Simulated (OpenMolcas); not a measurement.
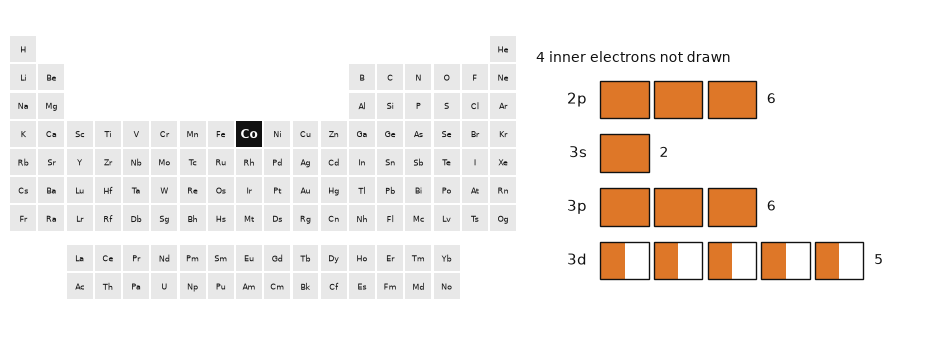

Left, the place of cobalt in the periodic table; right, the outer shells of the leading configuration of the lowest level: a box for each of the 2l + 1 orbitals, shaded by the share of the shell that is filled, with the electron count at the right.

## Co⁴⁺: multiconfigurational calculation (part 1 of 2)

System: Co⁴⁺, among 6 point charges of −2.2 e at 1.97 Å, trigonal prism (D3h), axial distortion 0.79, whose field is part of the energies.
Method: state-averaged CASSCF, active space 5 electrons in the shell 3d, basis ANO-RCC-VTZP, DKH2 scalar Hamiltonian, spin-orbit coupling by RASSI with atomic mean-field integrals (OpenMolcas).

**Input**
```
&GATEWAY
Coord
1

Co 0.0 0.0 0.0
Basis=ANO-RCC-VTZP
Group=NoSym
NoMove
AngMom=0.0 0.0 0.0
AMFI
XField
6 Angstrom 0
1.234115 0.000000 1.535533 -2.200000
-0.617057 1.068775 1.535533 -2.200000
-0.617057 -1.068775 1.535533 -2.200000
1.234115 0.000000 -1.535533 -2.200000
-0.617057 1.068775 -1.535533 -2.200000
-0.617057 -1.068775 -1.535533 -2.200000
&SEWARD
&RASSCF
FileOrb=start.orb
Symmetry=1
Spin=6
nActEl=5 0 0
Inactive=9
Ras2=5
CIRoot=1 1 1
SDav=1
CIMx=300
Iter=120 100
PrWF=0.3
OrbListing=Nothing
MaxOrb=0
>>> COPY $Project.JobIph JOB001
&RASSCF
FileOrb=start.orb
Symmetry=1
Spin=4
nActEl=5 0 0
Inactive=9
Ras2=5
CIRoot=24 24 1
SDav=24
CIMx=300
Iter=120 100
PrWF=0.3
OrbListing=Nothing
MaxOrb=0
>>> COPY $Project.JobIph JOB002
&RASSCF
FileOrb=start.orb
Symmetry=1
Spin=2
nActEl=5 0 0
Inactive=9
Ras2=5
CIRoot=75 75 1
SDav=75
CIMx=300
Iter=120 100
PrWF=0.3
OrbListing=Nothing
MaxOrb=0
>>> COPY $Project.JobIph JOB003
&RASSI
NrOfJobIphs=3 1 24 75
1
1 2 3 4 5 6 7 8 9 10 11 12 13 14 15 16 17 18 19 20 21 22 23 24
1 2 3 4 5 6 7 8 9 10 11 12 13 14 15 16 17 18 19 20 21 22 23 24 25 26 27
28 29 30 31 32 33 34 35 36 37 38 39 40 41 42 43 44 45 46 47 48 49 50 51
52 53 54 55 56 57 58 59 60 61 62 63 64 65 66 67 68 69 70 71 72 73 74 75
IphNames
JOB001
JOB002
JOB003
EJob
SpinOrbit
DIPRint=1.0
SOCoupling=1000.0
Subsets=2
Property=9
'ANGMOM' 1 'ANGMOM' 2 'ANGMOM' 3 'MLTPL  1' 1 'MLTPL  1' 2 'MLTPL  1' 3
'AMFI' 1 'AMFI' 2 'AMFI' 3
SOProperty=3
'ANGMOM' 1 'ANGMOM' 2 'ANGMOM' 3
```

The file start.orb holds starting orbitals from an earlier step. A driver script formed the levels outside the program, from RASSI's spin-orbit matrix and the active-space energies, averaged over the components of each term or state.

Hardware: 1 thread of Arm Neoverse V1, 24 GiB of memory available, shared host.

Run as:
```bash
OMP_NUM_THREADS=1 MOLCAS_MEM=1689 MOLCAS_PROJECT=a pymolcas a.inp > a.log  # once for each step of the input, in one work folder
```

**Log (extracts)**
```
--- SEWARD ---
Basis set label: CO.ANO-RCC...6S5P3D2F1G.

      Electronic valence basis set:
      ------------------
      Associated Effective Charge  27.000000 au
      Associated Actual Charge     27.000000 au
      Nuclear Model: Point charge

      Shell  nPrim  nBasis  Cartesian Spherical Contaminant
         s      21       6        X
         p      15       5        X
         d      10       3                 X
         f       6       2                 X
         g       4       1                 X
                  Relativistic Douglas-Kroll-Hess integrals:
                    - DKH order of Hamiltonian: 2
                    - DKH order of Properties : 0
                  Atomic mean-field integrals
--- RASSCF ---
Wave function specifications:
      -----------------------------

      Number of closed shell electrons          18
      Number of electrons in active shells       5
      Max number of holes in RAS1 space          0
      Max nr of electrons in RAS3 space          0
      Number of inactive orbitals                9
      Number of active orbitals                  5
      Number of secondary orbitals              45
      Spin quantum number                      2.5
      State symmetry                             1
Orbital specifications:
      -----------------------

      Symmetry species                           1
                                                 a
      Frozen orbitals                            0
      Inactive orbitals                          9
      Active orbitals                            5
      RAS1 orbitals                              0
      RAS2 orbitals                              5
      RAS3 orbitals                              0
      Secondary orbitals                        45
      Deleted orbitals                           0
      Number of basis functions                 59
      Number of CSFs                             1
      Number of root(s) required                 1
      Iter CI   SX   CI       RASSCF       Energy    max ROT     max BLB   max BLB  Level Ln srch  Step   QN
          iter iter root      energy       change     param      element    value   shift minimum  type update
 Nr of preliminary CI iterations:   1
      Total energies have been shifted. Add                -1000.00 au
        1   1   11    1  -401.45642920    0.00E+00   2.22E-01*   9  23 1 -7.61E-01*  0.00   0.00    SX    NO
        2   1   14    1  -402.19234616   -7.36E-01* -2.43E-02    7  21 1  3.45E-01*  0.48   0.00    SX    NO
        3   1   14    1  -402.22967074   -3.73E-02*  2.81E-02    9  23 1 -4.58E-02*  0.35   0.00    SX    NO
        4   1   13    1  -402.23226885   -2.60E-03*  9.43E-02    7  21 1  2.92E-02*  0.39   0.00    SX    NO
        5   1   13    1  -402.23053595    1.73E-03*  1.22E-01*  12  16 1 -1.64E-02*  0.36   0.32    SX   YES
        6   1   12    1  -402.23173393   -1.20E-03* -1.28E-01*  12  16 1  1.16E-02*  0.38   0.59    SX   YES
        7   1   12    1  -402.23019183    1.54E-03*  1.25E-01*  12  16 1 -1.74E-02*  0.37   0.39    SX   YES
        8   1   12    1  -402.23185170   -1.66E-03*  5.18E-02   12  16 1  1.10E-02*  0.38   0.62    QN   YES
        9   1   12    1  -402.23285702   -1.01E-03*  5.09E-03   12  29 1  3.26E-03*  0.38   0.93    QN   YES
       10   1   11    1  -402.23287683   -1.98E-05*  1.06E-03   12  29 1  1.54E-03*  0.38   0.95    QN   YES
       11   1    9    1  -402.23287887   -2.04E-06* -1.91E-04    9  23 1  1.87E-04*  0.38   0.95    QN   YES
       12   1    9    1  -402.23287890   -2.48E-08* -8.42E-05    8  22 1 -7.41E-05   0.38   0.71    QN   YES
       13   1    7    1  -402.23287891   -6.04E-09   2.17E-06   12  29 1  1.98E-06   0.38   1.00    QN   YES
      Convergence after 13 iterations
       14   1    7    1  -402.23287891   -1.50E-11   2.17E-06    8  10 1 -5.40E-07   0.38   1.00    QN   YES
      Natural orbitals and occupation numbers for root  1
      sym 1:   1.000000   1.000000   1.000000   1.000000   1.000000
::    RASSCF root number  1 Total energy:  -1402.23287891
--- RASSCF ---
Wave function specifications:
      -----------------------------

      Number of closed shell electrons          18
      Number of electrons in active shells       5
      Max number of holes in RAS1 space          0
      Max nr of electrons in RAS3 space          0
      Number of inactive orbitals                9
      Number of active orbitals                  5
      Number of secondary orbitals              45
      Spin quantum number                      1.5
      State symmetry                             1
Orbital specifications:
      -----------------------

      Symmetry species                           1
                                                 a
      Frozen orbitals                            0
      Inactive orbitals                          9
      Active orbitals                            5
      RAS1 orbitals                              0
      RAS2 orbitals                              5
      RAS3 orbitals                              0
      Secondary orbitals                        45
      Deleted orbitals                           0
      Number of basis functions                 59
      Number of CSFs                            24
      Number of root(s) required                24
      Iter CI   SX   CI       RASSCF       Energy    max ROT     max BLB   max BLB  Level Ln srch  Step   QN
          iter iter root      energy       change     param      element    value   shift minimum  type update
 Nr of preliminary CI iterations:   1
      Total energies have been shifted. Add                -1000.00 au
        1   1   14    0  -401.98686172    0.00E+00  -1.21E-02   11  28 1 -2.61E-02*  0.37   0.00    SX    NO
        2   1   13    0  -401.98826368   -1.40E-03*  2.15E-02    9  23 1 -1.94E-02*  0.35   0.00    SX    NO
        3   1   12    0  -401.98833487   -7.12E-05* -4.01E-02    9  23 1  3.51E-03*  0.35   0.00    SX    NO
        4   1   12    0  -401.98822318    1.12E-04*  7.07E-02   12  16 1 -3.75E-03*  0.35   0.00    SX    NO
        5   1   11    0  -401.98783481    3.88E-04* -6.81E-02   12  16 1  6.58E-03*  0.35   0.36    SX   YES
        6   1   11    0  -401.98826297   -4.28E-04*  2.28E-02   12  16 1 -3.30E-03*  0.35   0.67    QN   YES
        7   1   11    0  -401.98840876   -1.46E-04*  2.18E-04    9  23 1  5.27E-04*  0.35   1.00    QN   YES
        8   1    9    0  -401.98840919   -4.28E-07*  1.10E-04   12  29 1  2.07E-04*  0.35   1.03    QN   YES
        9   1    7    0  -401.98840922   -3.09E-08* -9.89E-06   12  29 1 -2.47E-05   0.35   0.91    QN   YES
       10   1    5    0  -401.98840922   -4.86E-10  -1.50E-06   12  15 1 -1.87E-06   0.35   1.06    QN   YES
      Convergence after 10 iterations
       11   1    5    0  -401.98840922   -9.78E-12  -1.50E-06   12  15 1 -2.86E-07   0.35   1.06    QN   YES
      Natural orbitals and occupation numbers for root  1
      sym 1:   1.285453   0.714547   1.000000   0.714548   1.285452
      Natural orbitals and occupation numbers for root  2
      sym 1:   1.285470   0.714529   1.000000   0.714530   1.285471
      Natural orbitals and occupation numbers for root  3
      sym 1:   1.419560   1.000000   0.580440   1.000000   1.000000
::    RASSCF root number  1 Total energy:  -1402.05392358
::    RASSCF root number  2 Total energy:  -1402.05391225
::    RASSCF root number  3 Total energy:  -1402.04870180
::    RASSCF root number  4 Total energy:  -1402.04870180
::    RASSCF root number  5 Total energy:  -1402.04546213
::    RASSCF root number  6 Total energy:  -1402.04546213
::    RASSCF root number  7 Total energy:  -1402.04226731
::    RASSCF root number  8 Total energy:  -1402.04226731
::    RASSCF root number  9 Total energy:  -1402.03859171
::    RASSCF root number 10 Total energy:  -1402.02860602
::    RASSCF root number 11 Total energy:  -1402.02860601
::    RASSCF root number 12 Total energy:  -1402.01161160
::    RASSCF root number 13 Total energy:  -1402.00206972
::    RASSCF root number 14 Total energy:  -1402.00206972
::    RASSCF root number 15 Total energy:  -1401.99647263
::    RASSCF root number 16 Total energy:  -1401.97992446
::    RASSCF root number 17 Total energy:  -1401.97992444
::    RASSCF root number 18 Total energy:  -1401.90751487
::    RASSCF root number 19 Total energy:  -1401.89640382
::    RASSCF root number 20 Total energy:  -1401.89640381
::    RASSCF root number 21 Total energy:  -1401.89629871
::    RASSCF root number 22 Total energy:  -1401.89629737
::    RASSCF root number 23 Total energy:  -1401.89016401
::    RASSCF root number 24 Total energy:  -1401.89016401
--- RASSCF ---
Wave function specifications:
      -----------------------------

      Number of closed shell electrons          18
      Number of electrons in active shells       5
      Max number of holes in RAS1 space          0
      Max nr of electrons in RAS3 space          0
      Number of inactive orbitals                9
      Number of active orbitals                  5
      Number of secondary orbitals              45
      Spin quantum number                      0.5
      State symmetry                             1
Orbital specifications:
      -----------------------

      Symmetry species                           1
                                                 a
      Frozen orbitals                            0
      Inactive orbitals                          9
      Active orbitals                            5
      RAS1 orbitals                              0
      RAS2 orbitals                              5
      RAS3 orbitals                              0
      Secondary orbitals                        45
      Deleted orbitals                           0
      Number of basis functions                 59
      Number of CSFs                            75
      Number of root(s) required                75
      Iter CI   SX   CI       RASSCF       Energy    max ROT     max BLB   max BLB  Level Ln srch  Step   QN
          iter iter root      energy       change     param      element    value   shift minimum  type update
 Nr of preliminary CI iterations:   1
      Total energies have been shifted. Add                -1000.00 au
        1   1   17    0  -401.84266008    0.00E+00  -9.95E-03   11  28 1 -1.57E-02*  0.34   0.00    SX    NO
        2   1   16    0  -401.84316679   -5.07E-04*  1.04E-02    9  23 1 -1.20E-02*  0.33   0.00    SX    NO
        3   1   15    0  -401.84320947   -4.27E-05*  1.09E-02    9  23 1  2.51E-03*  0.33   0.00    SX    NO
        4   1   14    0  -401.84321643   -6.96E-06*  1.01E-02    9  23 1 -1.69E-03*  0.33   0.00    SX    NO
        5   1   14    0  -401.84321825   -1.82E-06*  4.69E-03    9  23 1  7.96E-04*  0.33   0.53    LS   YES
        6   1   11    0  -401.84322476   -6.51E-06*  2.88E-04    9  23 1 -3.34E-04*  0.33   1.02    QN   YES
        7   1    9    0  -401.84322481   -4.96E-08* -5.54E-05    7  21 1  8.75E-05   0.33   0.74    QN   YES
        8   1    7    0  -401.84322482   -8.13E-09  -3.06E-06    9  23 1 -5.68E-06   0.33   1.03    QN   YES
      Convergence after  8 iterations
        9   1    7    0  -401.84322482   -5.41E-11  -3.06E-06    9  23 1 -1.50E-06   0.33   1.03    QN   YES
      Natural orbitals and occupation numbers for root  1
      sym 1:   1.477706   0.586428   1.348565   0.586264   1.001038
      Natural orbitals and occupation numbers for root  2
      sym 1:   1.001038   0.586263   1.348565   0.586428   1.477706
      Natural orbitals and occupation numbers for root  3
      sym 1:   1.205180   0.721413   1.146808   0.721416   1.205183
::    RASSCF root number  1 Total energy:  -1401.96750076
::    RASSCF root number  2 Total energy:  -1401.96750076
::    RASSCF root number  3 Total energy:  -1401.96661973
::    RASSCF root number  4 Total energy:  -1401.96661658
::    RASSCF root number  5 Total energy:  -1401.96597753
::    RASSCF root number  6 Total energy:  -1401.96597753
::    RASSCF root number  7 Total energy:  -1401.96563974
::    RASSCF root number  8 Total energy:  -1401.96300816
::    RASSCF root number  9 Total energy:  -1401.96300816
::    RASSCF root number 10 Total energy:  -1401.95858710
::    RASSCF root number 11 Total energy:  -1401.95858710
::    RASSCF root number 12 Total energy:  -1401.95759217
::    RASSCF root number 13 Total energy:  -1401.95759217
::    RASSCF root number 14 Total energy:  -1401.93678782
::    RASSCF root number 15 Total energy:  -1401.93678782
::    RASSCF root number 16 Total energy:  -1401.93526872
::    RASSCF root number 17 Total energy:  -1401.93525564
::    RASSCF root number 18 Total energy:  -1401.93064765
::    RASSCF root number 19 Total energy:  -1401.93064764
::    RASSCF root number 20 Total energy:  -1401.92605959
::    RASSCF root number 21 Total energy:  -1401.92388910
::    RASSCF root number 22 Total energy:  -1401.92247383
::    RASSCF root number 23 Total energy:  -1401.92247383
::    RASSCF root number 24 Total energy:  -1401.92216229
::    RASSCF root number 25 Total energy:  -1401.92216228
::    RASSCF root number 26 Total energy:  -1401.91679798
::    RASSCF root number 27 Total energy:  -1401.91679798
::    RASSCF root number 28 Total energy:  -1401.91382736
::    RASSCF root number 29 Total energy:  -1401.91382234
::    RASSCF root number 30 Total energy:  -1401.91054636
```

(Continued in part 2.) Outcome of the run: converged.

The OpenMolcas run behind this took 29 s of wall time on one thread of Arm Neoverse V1. The machine was shared with other jobs, which can slow a run.
